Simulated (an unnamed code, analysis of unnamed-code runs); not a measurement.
# Al3GaN4 (Pm), nudged elastic band: V_N hop (3.1 Å) (q = 0), part 2 of 4

How high is the barrier when N changes place in Al3GaN4 (Pm)? The case: V_N hop (3.1 Å), charge 0, in a cell of 96 host atoms with 1 N taken out.

unnamed code; plane-wave PAW DFT, PBEsol; nudged elastic band between two relaxed defect structures.

So far: Set-up; Relaxation of the start point, charge 0.

## (3) Relaxation of the end point, charge 0

Level of this step: plane-wave PAW DFT, PBEsol; relaxation of all atoms of a defect supercell (unnamed code).

The end point is relaxed in the same cell and settings, so that the two energies compare. Atoms more than 3.2 Å from the middle of the hop start where the first relaxation left them, the nearer ones on or close to their ideal places, with small random displacements.

The input, q0_M1.end/input.yaml:

```yaml
crystal:
  lattice:
    - [10.08692303, 0.0, 0.00025291]
    - [0.0, 9.39015873, 0.0]
    - [-0.00644803, 0.0, 10.83602103]
  atoms:
    - { symbol: Al, position: [0.24979736, 0.16652531, 0.08448392] }
    - { symbol: Al, position: [0.00043949, 0.16695177, 0.41712268] }
    - { symbol: Al, position: [0.00028555, 7.686e-05, 0.16571487] }
    - { symbol: Ga, position: [0.24939883, 5.943e-05, 0.33365845] }
    - { symbol: "N", position: [0.05531613, 8.178e-05, 0.33306222] }
    - { symbol: "N", position: [0.06102161, 0.16652391, 0.08323094] }
    - { symbol: "N", position: [0.31246603, 0.16631973, 0.42116291] }
    - { symbol: "N", position: [0.3115493, 6.869e-05, 0.16406714] }
    - { symbol: Al, position: [0.24828031, 0.16593182, 0.58416278] }
    - { symbol: Al, position: [-0.00052575, 0.16653179, 0.91716768] }
    - { symbol: Al, position: [-0.00202233, 5.697e-05, 0.66543948] }
    - { symbol: Ga, position: [0.24836523, 2.898e-05, 0.83343314] }
    - { symbol: "N", position: [0.05430013, 6.019e-05, 0.83258498] }
    - { symbol: "N", position: [0.05910222, 0.16663692, 0.58356391] }
    - { symbol: "N", position: [0.3115538, 0.16655206, 0.92082627] }
    - { symbol: "N", position: [0.31039455, 6.643e-05, 0.66360983] }
    - { symbol: Al, position: [0.25003351, 0.50003142, 0.08431293] }
    - { symbol: Al, position: [0.00474752, 0.50008003, 0.4156991] }
    - { symbol: Al, position: [0.00130378, 0.33332816, 0.16572155] }
    - { symbol: Ga, position: [0.25288381, 0.33376952, 0.33437886] }
    - { symbol: "N", position: [0.05872062, 0.33282743, 0.3327494] }
    - { symbol: "N", position: [0.0612914, 0.50006464, 0.08336604] }
    - { symbol: "N", position: [0.31943552, 0.50011195, 0.42326919] }
    - { symbol: "N", position: [0.3118559, 0.33346644, 0.1636227] }
    - { symbol: Al, position: [0.25140565, 0.50007498, 0.58551779] }
    - { symbol: Al, position: [-0.00071465, 0.50008293, 0.91756045] }
    - { symbol: Al, position: [-0.00081902, 0.33442203, 0.66490253] }
    - { symbol: Ga, position: [0.2473728, 0.33313775, 0.83459644] }
    - { symbol: "N", position: [0.05344031, 0.33352886, 0.83280806] }
    - { symbol: "N", position: [0.06195024, 0.50008329, 0.5826914] }
    - { symbol: "N", position: [0.31148505, 0.50010002, 0.92062065] }
    - { symbol: "N", position: [0.30743373, 0.33155341, 0.66465643] }
    - { symbol: Al, position: [0.24978279, 0.83355554, 0.084521] }
    - { symbol: Al, position: [0.00050252, 0.8332402, 0.41714128] }
    - { symbol: Al, position: [0.00131118, 0.66680212, 0.16575099] }
    - { symbol: Ga, position: [0.25289846, 0.66633415, 0.33438162] }
    - { symbol: "N", position: [0.05874381, 0.66731372, 0.33277205] }
    - { symbol: "N", position: [0.06100496, 0.83359126, 0.08324838] }
    - { symbol: "N", position: [0.31244196, 0.83390106, 0.42113973] }
    - { symbol: "N", position: [0.31185735, 0.66662013, 0.16363707] }
    - { symbol: Al, position: [0.24829952, 0.83420771, 0.58416879] }
    - { symbol: Al, position: [-0.00053051, 0.833613, 0.91718226] }
    - { symbol: Al, position: [-0.00081999, 0.66576094, 0.66489454] }
    - { symbol: Ga, position: [0.24733401, 0.66696606, 0.8346249] }
    - { symbol: "N", position: [0.0534087, 0.6666059, 0.83281281] }
    - { symbol: "N", position: [0.05917637, 0.83349731, 0.58357621] }
    - { symbol: "N", position: [0.31150995, 0.83364157, 0.92086424] }
    - { symbol: "N", position: [0.31159519, 0.66666667, 0.66314769] }
    - { symbol: Al, position: [0.74993755, 0.1665013, 0.08298989] }
    - { symbol: Al, position: [0.50014984, 0.16760406, 0.41881684] }
    - { symbol: Al, position: [0.50053588, 0.00010923, 0.16778121] }
    - { symbol: Ga, position: [0.74964802, 5.142e-05, 0.33311539] }
    - { symbol: "N", position: [0.5555114, 0.00015125, 0.3355241] }
    - { symbol: "N", position: [0.56103098, 0.16580436, 0.08427695] }
    - { symbol: "N", position: [0.81241386, 0.16699509, 0.41991817] }
    - { symbol: "N", position: [0.81138944, 7.302e-05, 0.16294301] }
    - { symbol: Al, position: [0.74790357, 0.1682717, 0.58316938] }
    - { symbol: Al, position: [0.49954217, 0.16555003, 0.91866943] }
    - { symbol: Al, position: [0.49903117, 7.289e-05, 0.66651577] }
    - { symbol: Ga, position: [0.74826568, 3.49e-06, 0.83258559] }
    - { symbol: "N", position: [0.55430536, 7.771e-05, 0.83337055] }
    - { symbol: "N", position: [0.55882032, 0.1717532, 0.58587639] }
    - { symbol: "N", position: [0.81185126, 0.16656019, 0.9191395] }
    - { symbol: "N", position: [0.80861114, 3.057e-05, 0.66209834] }
    - { symbol: Al, position: [0.75016376, 0.50004376, 0.08334439] }
    - { symbol: Al, position: [0.51006255, 0.4999744, 0.41748863] }
    - { symbol: Al, position: [0.5005762, 0.33316764, 0.16503125] }
    - { symbol: Ga, position: [0.75077574, 0.33281378, 0.33157527] }
    - { symbol: "N", position: [0.55658002, 0.33161045, 0.33162342] }
    - { symbol: "N", position: [0.56120985, 0.50008792, 0.08379381] }
    - { symbol: "N", position: [0.81897764, 0.50005788, 0.41376025] }
    - { symbol: "N", position: [0.81234828, 0.33291903, 0.1618554] }
    - { symbol: Al, position: [0.75011431, 0.5, 0.58366544] }
    - { symbol: Al, position: [0.50045971, 0.5, 0.91740264] }
    - { symbol: Al, position: [0.50054365, 0.33333333, 0.66584605] }
    - { symbol: Ga, position: [0.74922326, 0.33382004, 0.83263839] }
    - { symbol: "N", position: [0.55558724, 0.33333333, 0.83316332] }
    - { symbol: "N", position: [0.81188755, 0.50009697, 0.91976146] }
    - { symbol: "N", position: [0.808464, 0.33609141, 0.66132971] }
    - { symbol: Al, position: [0.74995217, 0.83358532, 0.08304581] }
    - { symbol: Al, position: [0.50009087, 0.83264587, 0.41871792] }
    - { symbol: Al, position: [0.50059011, 0.66695583, 0.16513726] }
    - { symbol: Ga, position: [0.75082291, 0.66724225, 0.33162581] }
    - { symbol: "N", position: [0.55663126, 0.66850453, 0.33180844] }
    - { symbol: "N", position: [0.56105127, 0.83439531, 0.08448585] }
    - { symbol: "N", position: [0.81246693, 0.83324794, 0.41993114] }
    - { symbol: "N", position: [0.81234689, 0.66717566, 0.16189656] }
    - { symbol: Al, position: [0.74787464, 0.83182883, 0.58311871] }
    - { symbol: Al, position: [0.49950847, 0.83471622, 0.91880468] }
    - { symbol: Al, position: [0.50054365, 0.66666667, 0.66584605] }
    - { symbol: Ga, position: [0.74970977, 0.66666667, 0.83310103] }
    - { symbol: "N", position: [0.561293, 0.5, 0.583587] }
    - { symbol: "N", position: [0.56122767, 0.83333333, 0.58357752] }
    - { symbol: "N", position: [0.81186462, 0.83357509, 0.91917994] }
    - { symbol: "N", position: [0.81159519, 0.66666667, 0.66314769] }
basis:
  ecutwfc: 420
  xc_grid: 2
hamiltonian:
  xc: pbesol
kpoints:
  mp_grid: { grid: [1, 1, 1], shift: [0.25, 0.25, 0.25] }
magnetization:
  spin_polarized: true
  initial_magnetization: 1
  spin_locking: { lock_magnetization: hard }
scf:
  occupations: { method: fixed }
  max_iter: 150
output:
  forces: true
relax:
  f_tol: 0.02
  max_steps: 70
  random_displacement: { amplitude: 0.01, seed: 6975 }
```

Run with:

```
$ dft run input.yaml --threads 32 --pin off --max-ram 84787MiB --backend cuda --events-out ev --progress --plain --runs-dir out --max-vram 78GiB
```

Log:

```text
[...]
Crystal: 95 atoms, lattice volume = 1026.364 Å³
Basis set: ecut = 420 eV, 20007 PW (Γ), exchange–correlation on 144×128×150 points (8 copies of the dense FFT grid, shifted against one another)
Bands: 345, of which v1, the nominal top of the filled ones, is band 250 counted from 1 (249 counted from 0)
[...]
k-points: 1
[...]
SCF 1 converged in 9 iterations: F = -81703.859113 eV  dr2 = 1.11e-6
[...]
relax step   1: F+E_penalty+E_count = -81703.85911318 eV  Δ(F+E_penalty+E_count) = +0.000e0 eV  max|allowed force component| = 1.308e0 eV/Å  Δτ_max = 0.0000 Å  (9 SCF iters, dr2 threshold 1.00e-5 eV,  [...]
[...]
relax step   9: F+E_penalty+E_count = -81704.27219424 eV  Δ(F+E_penalty+E_count) = +1.235e-1 eV  max|allowed force component| = 7.362e-1 eV/Å  Δτ_max = 0.1482 Å  (8 SCF iters, dr2 threshold 6.35e-6 eV [...]
[...]
relax step  15: F+E_penalty+E_count = -81704.40844040 eV  Δ(F+E_penalty+E_count) = -3.230e-4 eV  max|allowed force component| = 1.165e-2 eV/Å  Δτ_max = 0.0059 Å  (8 SCF iters, accepted)
[...]
```

Wall time 11 s (1 × NVIDIA GB200 with 32 threads of Arm Neoverse V2, shared host); peak memory 1.5 GiB; 55 s of CPU time.

Relaxation path:

```tsv
step	energy less that of the first step (eV)	largest force component (eV/Å)
1	0.0000	1.3084
3	-0.5168	0.0770
5	-0.5234	0.0653
7	-0.5294	0.0799
9	-0.4131	0.7362
11	-0.5478	0.0359
13	-0.5490	0.0202
15	-0.5493	0.0117
```

Relaxation step 9 was tried and not accepted.

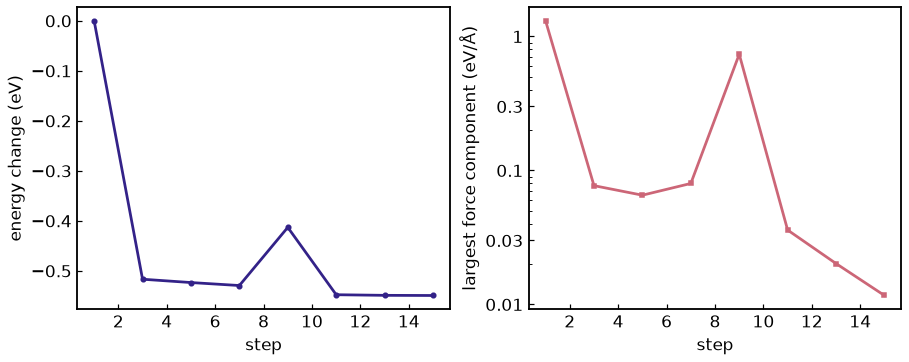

Energy and largest force along the relaxation.

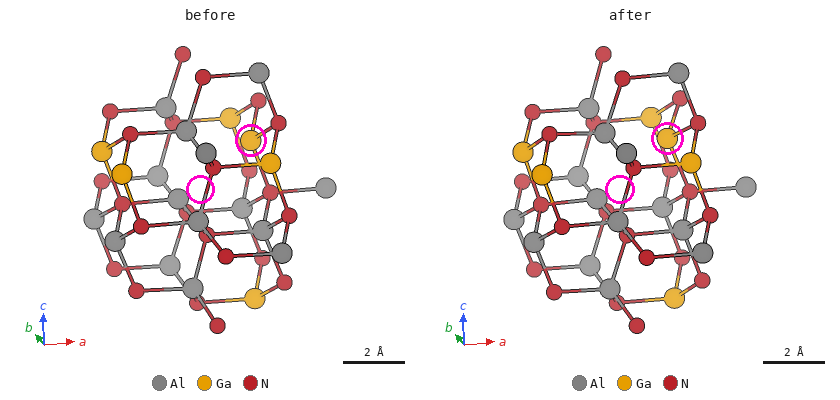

Before and after: the atoms that start within 5 Å of the centre. Ga91, which moves most, is ringed if it is among them. A ring with no atom in it marks the middle of the ideal hop.

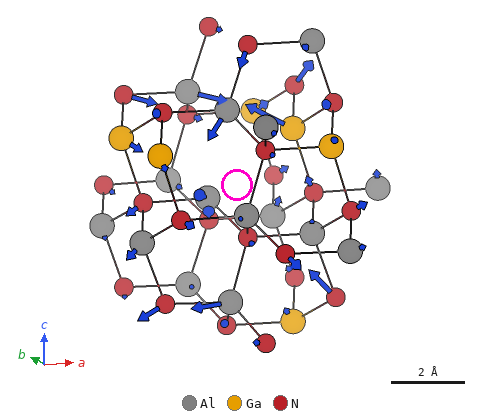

Displacements in the relaxation from the typed sites near the centre, exaggerated; the longest in the cell stands for 0.15 Å. A ring marks the middle of the ideal hop wherever no atom is near it.

The atoms that moved most (Å, from the sites as typed, ahead of the random displacement):

```tsv
atom	dx	dy	dz	length
Ga91	-0.093	0.098	0.052	0.145
N94	0.075	0.068	0.050	0.113
N71	-0.072	0.005	0.075	0.104
Al66	-0.102	-0.004	-0.009	0.103
Al89	0.094	-0.029	-0.025	0.101
Al90	-0.052	-0.066	0.023	0.087
N47	0.077	-0.031	-0.022	0.086
Al74	-0.051	-0.009	-0.067	0.085
```

Neighbours of N92 at the end:

```tsv
atom	distance (Å)
Al90	1.896
Al75	1.901
Al66	1.904
Al73	1.905
N23	3.073
N71	3.077
N79	3.081
N32	3.093
N95	3.100
N93	3.104
N62	3.122
N48	3.125
N77	3.125
N69	3.131
N84	3.135
```

This step gave:

- free energy: -81704.4084 eV
- total moment: 1 μB
- integral of the absolute spin density: 1.076 μB
- spin contamination: 0.003065
- r.m.s. move of the farther half of the atoms: 0.01629 Å
- largest move from the ideal geometry of this structure, a common shift of the far atoms taken out: 0.1459 Å

The relaxation gained 0.549 eV and ended with a largest force component of 0.012 eV/Å. The end lies 0.640 eV below the start.

(Continued in part 3 of 4.)

[Logs are printed without paths, hosts, clocks, repeated set-up lines and the standing remarks that a program may print on its own settings, such as how far it seeks lower states.]

[Hosts, paths, dates, database ids (printed as entryN), source tags and the programs' standing remarks are cut or masked in the printed files.]
